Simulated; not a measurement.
**Single-point calculation of Cu$_{12}$Si (part 1 of 2)**

System: Cu$_{12}$Si (slab, 13 atoms in the cell).
Method: DFT, PBE, dispersion d3bj, plane waves, PAW, PAW set soft_1, no spin polarisation.

The structure derives from an entry of the Crystallography Open Database. Figures and captions count atoms from 1; the log counts them from 0 in places.

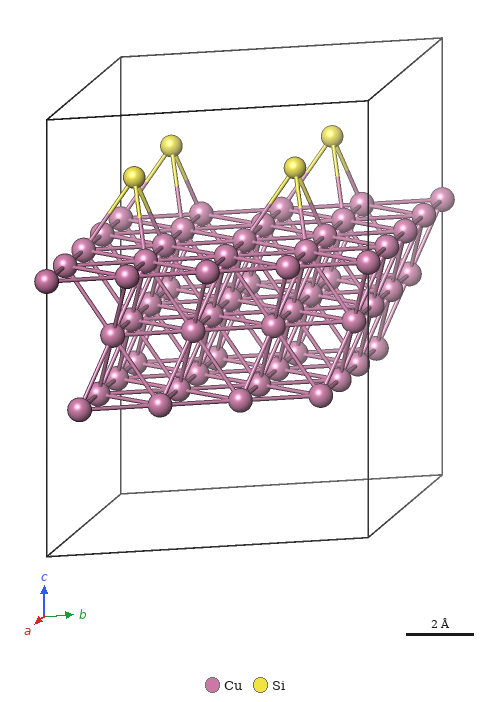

Fig. 1: The input geometry (ball-and-stick view of the 2 × 2 repeat of the cell, with the vacuum cut short, seen slightly off an axis). Near neighbours in the crystal (not all of them lie inside the picture): Cu has 9 Cu at 2.52 Å; Cu has 12 Cu at 2.52 Å; Cu has 9 Cu at 2.52 Å and 1 Si at 2.46 to 2.86 Å; Si has 3 Cu at 2.46 to 2.86 Å.

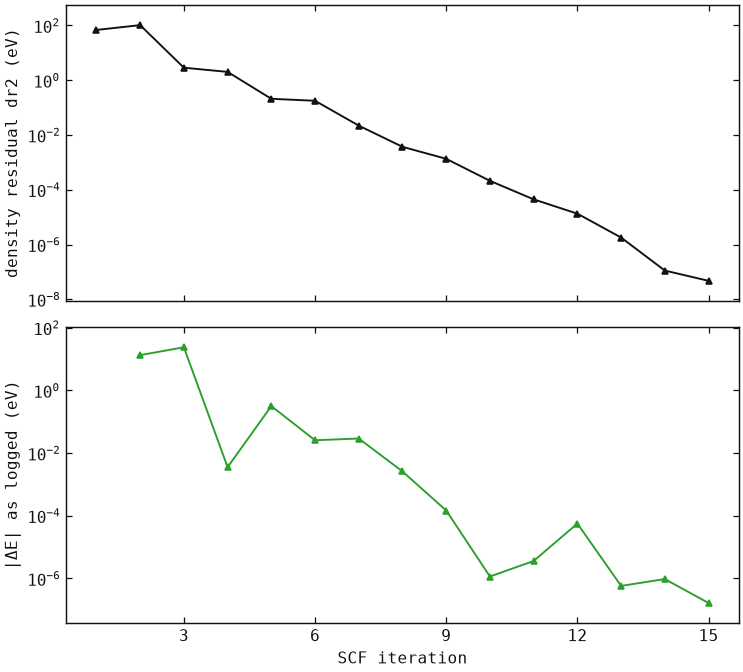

Fig. 2: Convergence of the self-consistent field: density residual dr2 and size of the energy change against the SCF iteration. The residual falls almost steadily, with no more than small rises.

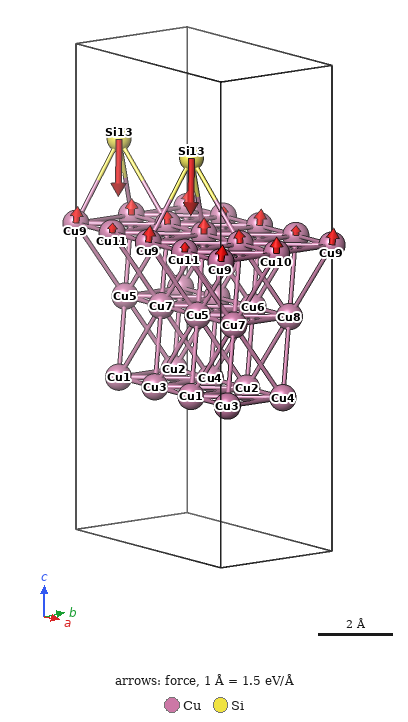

Fig. 3: Forces on the atoms as red arrows (ball-and-stick view of the 2 × 1 repeat of the cell, with the vacuum cut short, seen slightly off an axis; atoms are numbered from 1 in the order of the input); the smallest are left out. The largest act on Si13 (2.38 eV/Å); Cu9 (0.72 eV/Å). The geometry is not a stationary point of this energy.

The input and output of the run follow.

## Input file
```yaml
crystal:
  lattice:
    - [5.0378287988, 0.0, 0.0]
    - [-2.5189143994, 4.3628877197, 0.0]
    - [0.0, 0.0, 21.1210738952]
  atoms:
    - { symbol: Cu, position: [0.3333333333, 0.1666666667, 0.1893843097] }
    - { symbol: Cu, position: [0.3333333333, 0.6666666667, 0.1893843097] }
    - { symbol: Cu, position: [0.8333333333, 0.1666666667, 0.1893843097] }
    - { symbol: Cu, position: [0.8333333333, 0.6666666667, 0.1893843097] }
    - { symbol: Cu, position: [0.1666666667, 0.3333333333, 0.2869418959] }
    - { symbol: Cu, position: [0.1666666667, 0.8333333333, 0.2869418959] }
    - { symbol: Cu, position: [0.6666666667, 0.3333333333, 0.2869418959] }
    - { symbol: Cu, position: [0.6666666667, 0.8333333333, 0.2869418959] }
    - { symbol: Cu, position: [0.0, 0.0, 0.3845009934] }
    - { symbol: Cu, position: [0.0, 0.5, 0.3845009934] }
    - { symbol: Cu, position: [0.5, 0.0, 0.3845009934] }
    - { symbol: Cu, position: [0.5, 0.5, 0.3845009934] }
    - { symbol: Si, position: [0.0833333333, 0.3333333333, 0.4886623638] }
  symmetry: { detect: false }
kpoints:
  mp_grid: { grid: [6, 6, 1] }
hamiltonian:
  xc: pbe
  pseudopotentials: { kind: paw, paw: { folder: soft_1 } }
  dispersion: d3bj
scf:
  occupations: { method: gaussian, width: 0.1 }
  mixing: { algorithm: broyden, beta: 0.7, ndim: 8 }
  n_extra_bands: 1
output:
  forces: true
  eigenvalues: true
efield:
  axis: 3
  dipole_correction: true
  ramp_width: 0.04
```

Command:
```bash
dft run input.yaml --threads 4 --pin off --max-ram 12288MiB --backend cpu --events-out ev --progress --plain --runs-dir out
```

## Log
```
scf.n_extra_bands = 1 over 116 filled bands (N_el = 232.0): the run solves 117 bands
Engine: dft, aarch64-unknown-linux-gnu
Pseudopotentials: kind: paw
Pseudopotential: Cu, paw, valence charge 19, recommended cutoff 420 eV (normal), [file]
Pseudopotential: Si, paw, valence charge 4, recommended cutoff 420 eV (normal), [file]
Functional definition: PBE
  parameter kappa = 0.804
  parameter beta = 0.06672455060314922
  exchange = pbe_x(kappa = kappa, mu = beta*pi^2/3)
  correlation = pbe_c(beta = beta)
Crystal: 13 atoms, lattice volume = 464.230 Å³
Basis set: ecut = 420 eV, 9137 PW (Γ), exchange–correlation on 72×72×288 points (8 copies of the dense FFT grid, shifted against one another)
Bands: 117, of which v1, the nominal top of the filled ones, is band 116 counted from 1 (115 counted from 0)
Symmetry: 1 space group operations
k-points: 20 of 36 (time reversal used)
Non-local potential: Cu, projectors of the file, l = 0: 3, l = 1: 2, l = 2: 3, l = 3: 1
Non-local potential: Si, projectors of the file, l = 0: 2, l = 1: 2, l = 2: 1
PAW form: soft (Blöchl's): semilocal exchange-correlation on the pseudo side does not see the compensation charge
PAW one-centre angular grid: Cu, 590 points (default); XC on 64 Gauss nodes
PAW one-centre angular grid: Si, 110 points (default); XC on 64 Gauss nodes
Initial density: superposition of atomic densities (neutral atoms: chi_scale 0, normalization atom)
Initial wavefunctions: pseudopotential atomic-orbital guess
Functional: x = pbe(κ = 0.804, μ = 0.2195149727645171), c = pbe(β = 0.06672455060314922)
SCF iter   1: F=—  HF=-80148.957870 eV  |F-HF|=—  |Δ(HF+E_count)|=         —  Δρ=1.52e-1  dr2=6.88e1  ethr=3.10e-3  p=0.000 e·Å  D=1.84e-5 V/Å  ΔV_dip=-0.00 eV  dr2_dipole=1.20e0  V_vac-E_F(+/−)=4.43/4.43 eV  ⟨swp⟩=6.9  Hψ=10429  notcnv=0
efield: sawtooth ramp at fractional position 0.8190 (placed from the atoms, in the widest stretch of the axis that holds none; the zero of the levels goes with the place), width 0.0400; the density the first Hamiltonian is built on has a dipole p = 0.000 e·Å; the dipole correction subtracts the counter field D = 1.84e-5 V/Å, which shifts the + side's vacuum level by -0.00 eV against the − side's; the planar-averaged density in the ramp window peaks in size at 3.3e-5 e/Å³
preconditioner: auto → LDOS  [metal: Δε(μ)=0.009 eV  Ē_g=2.806 eV  σ=0.100 eV  W_gap=0.05  n_scr=94 (ndim 8)  ℏωp=20.1 eV  f_vac=0.599  D(μ)=10.40/eV (n_scr^D=66)  β=0.7 kept]
SCF iter   2: F=—  HF=-80162.288060 eV  |F-HF|=—  |Δ(HF+E_count)|=    1.33e1  Δρ=1.65e-1  dr2=1.03e2  ethr=3.10e-3  p=0.135 e·Å  D=5.24e-2 V/Å  ΔV_dip=-1.11 eV  dr2_dipole=1.36e1  V_vac-E_F(+/−)=3.45/4.56 eV  ⟨swp⟩=3.1  Hψ=6751  notcnv=0  κ⁻¹=1.0e0(r=1)
SCF iter   3: F=—  HF=-80138.583336 eV  |F-HF|=—  |Δ(HF+E_count)|=    2.37e1  Δρ=2.59e-2  dr2=2.87e0  ethr=3.10e-3  p=0.059 e·Å  D=2.32e-2 V/Å  ΔV_dip=-0.49 eV  dr2_dipole=2.70e-1  V_vac-E_F(+/−)=4.45/4.94 eV  ⟨swp⟩=3.0  Hψ=6407  notcnv=0  κ⁻¹=7.0e-2(r=2)
SCF iter   4: F=—  HF=-80138.579786 eV  |F-HF|=—  |Δ(HF+E_count)|=   3.55e-3  Δρ=2.50e-2  dr2=2.02e0  ethr=1.24e-3  p=0.019 e·Å  D=7.36e-3 V/Å  ΔV_dip=-0.16 eV  dr2_dipole=1.65e-3  V_vac-E_F(+/−)=4.42/4.58 eV  ⟨swp⟩=2.0  Hψ=4541  notcnv=0  κ⁻¹=6.9e-3(r=3)
SCF iter   5: F=—  HF=-80138.264784 eV  |F-HF|=—  |Δ(HF+E_count)|=   3.15e-1  Δρ=5.97e-3  dr2=2.10e-1  ethr=8.71e-4  p=0.035 e·Å  D=1.38e-2 V/Å  ΔV_dip=-0.29 eV  dr2_dipole=8.57e-3  V_vac-E_F(+/−)=4.48/4.77 eV  ⟨swp⟩=2.0  Hψ=4186  notcnv=0  κ⁻¹=3.1e-4(r=4)
SCF iter   6: F=—  HF=-80138.290378 eV  |F-HF|=—  |Δ(HF+E_count)|=   2.56e-2  Δρ=7.53e-3  dr2=1.78e-1  ethr=9.07e-5  p=0.029 e·Å  D=1.15e-2 V/Å  ΔV_dip=-0.24 eV  dr2_dipole=9.10e-3  V_vac-E_F(+/−)=4.54/4.78 eV  ⟨swp⟩=2.6  Hψ=4957  notcnv=0  κ⁻¹=3.1e-4(r=5)
SCF iter   7: F=—  HF=-80138.261250 eV  |F-HF|=—  |Δ(HF+E_count)|=   2.91e-2  Δρ=2.51e-3  dr2=2.20e-2  ethr=7.67e-5  p=0.030 e·Å  D=1.17e-2 V/Å  ΔV_dip=-0.25 eV  dr2_dipole=1.06e-3  V_vac-E_F(+/−)=4.53/4.78 eV  ⟨swp⟩=2.0  Hψ=3669  notcnv=0  κ⁻¹=4.0e-5(r=6)
SCF iter   8: F=—  HF=-80138.258664 eV  |F-HF|=—  |Δ(HF+E_count)|=   2.59e-3  Δρ=1.07e-3  dr2=3.70e-3  ethr=9.49e-6  p=0.028 e·Å  D=1.09e-2 V/Å  ΔV_dip=-0.23 eV  dr2_dipole=5.47e-5  V_vac-E_F(+/−)=4.53/4.76 eV  ⟨swp⟩=2.9  Hψ=4355  notcnv=0  κ⁻¹=4.0e-6(r=7)
SCF iter   9: F=—  HF=-80138.258811 eV  |F-HF|=—  |Δ(HF+E_count)|=   1.47e-4  Δρ=6.32e-4  dr2=1.35e-3  ethr=1.60e-6  p=0.028 e·Å  D=1.10e-2 V/Å  ΔV_dip=-0.23 eV  dr2_dipole=5.91e-5  V_vac-E_F(+/−)=4.53/4.76 eV  ⟨swp⟩=1.9  Hψ=3304  notcnv=0  κ⁻¹=1.3e-6(r=8)
SCF iter  10: F=—  HF=-80138.258810 eV  |F-HF|=—  |Δ(HF+E_count)|=   1.15e-6  Δρ=2.46e-4  dr2=2.12e-4  ethr=5.80e-7  p=0.028 e·Å  D=1.09e-2 V/Å  ΔV_dip=-0.23 eV  dr2_dipole=4.11e-6  V_vac-E_F(+/−)=4.53/4.76 eV  ⟨swp⟩=2.0  Hψ=3621  notcnv=0  κ⁻¹=1.1e-6(r=8)
SCF iter  11: F=—  HF=-80138.258806 eV  |F-HF|=—  |Δ(HF+E_count)|=   3.61e-6  Δρ=1.11e-4  dr2=4.46e-5  ethr=9.12e-8  p=0.028 e·Å  D=1.09e-2 V/Å  ΔV_dip=-0.23 eV  dr2_dipole=2.68e-6  V_vac-E_F(+/−)=4.53/4.76 eV  ⟨swp⟩=2.1  Hψ=3666  notcnv=0  κ⁻¹=3.4e-6(r=8)
SCF iter  12: F=—  HF=-80138.258863 eV  |F-HF|=—  |Δ(HF+E_count)|=   5.63e-5  Δρ=6.61e-5  dr2=1.34e-5  ethr=1.92e-8  p=0.028 e·Å  D=1.08e-2 V/Å  ΔV_dip=-0.23 eV  dr2_dipole=4.48e-7  V_vac-E_F(+/−)=4.53/4.76 eV  ⟨swp⟩=2.1  Hψ=3662  notcnv=0  κ⁻¹=9.7e-6(r=8)
SCF iter  13: F=—  HF=-80138.258863 eV  |F-HF|=—  |Δ(HF+E_count)|=   5.78e-7  Δρ=2.31e-5  dr2=1.80e-6  ethr=5.77e-9  p=0.028 e·Å  D=1.08e-2 V/Å  ΔV_dip=-0.23 eV  dr2_dipole=2.52e-8  V_vac-E_F(+/−)=4.53/4.76 eV  ⟨swp⟩=2.9  Hψ=4005  notcnv=0  κ⁻¹=1.4e-6(r=8)
SCF iter  14: F=—  HF=-80138.258864 eV  |F-HF|=—  |Δ(HF+E_count)|=   9.53e-7  Δρ=6.15e-6  dr2=1.12e-7  ethr=7.75e-10  p=0.028 e·Å  D=1.08e-2 V/Å  ΔV_dip=-0.23 eV  dr2_dipole=3.89e-10  V_vac-E_F(+/−)=4.53/4.76 eV  ⟨swp⟩=3.0  Hψ=4470  notcnv=0  κ⁻¹=9.5e-7(r=8)
SCF iter  15: F=-80138.258864 eV  HF=-80138.258864 eV  |F-HF|=4.97e-8  |Δ(HF+E_count)|=   1.65e-7  Δρ=3.88e-6  dr2=4.72e-8  ethr=4.31e-11  p=0.028 e·Å  D=1.08e-2 V/Å  ΔV_dip=-0.23 eV  dr2_dipole=2.30e-9  V_vac-E_F(+/−)=4.53/4.76 eV  ⟨swp⟩=4.3  Hψ=8738  notcnv=0
SCF 1 converged in 15 iterations: F = -80138.258864 eV  dr2 = 4.72e-8
  greatest PAW one-centre occupation: 1.000 electrons in one spin orbital (limit 2), on the Cu atom at site 10 (counted from 0), in its partial waves of l = 0
SCF converged after 15 iterations
Stability not checked: this state was not tested for a lower state beside it, because the mixer in use, unlike msr1, does not test its closes by its own steps (another_mixer; see scf.mixing.algorithm and scf.lower_state_search)
Free energy (F): -80138.258864 eV
Harris-Foulkes:  -80138.258864 eV  (|F-HF|=4.97e-8)
Internal energy: -80138.218951 eV  (E = F + TS)
E sigma→0 (E₀):  -80138.238908 eV
Entropy (-TS):   -0.039913 eV (-3.070 meV/atom)
Fermi energy:    2.289201 eV
Dipole field:    D = 0.010776 V/Å  (p = 0.027646 e·Å, saw-weighted, corrected)
Work function:   Φ+ = 4.5334 eV   Φ− = 4.7609 eV
Levels:          The Fermi level and band energies are counted from a zero that moves with the ramp; work functions are not
```

Timing: the run behind this (13 atoms in its input) took 86 s of wall time on 4 threads of Arm Neoverse N1, with a peak memory of 1.9 GiB. The host was shared, so the time is rough. The program was a development build.
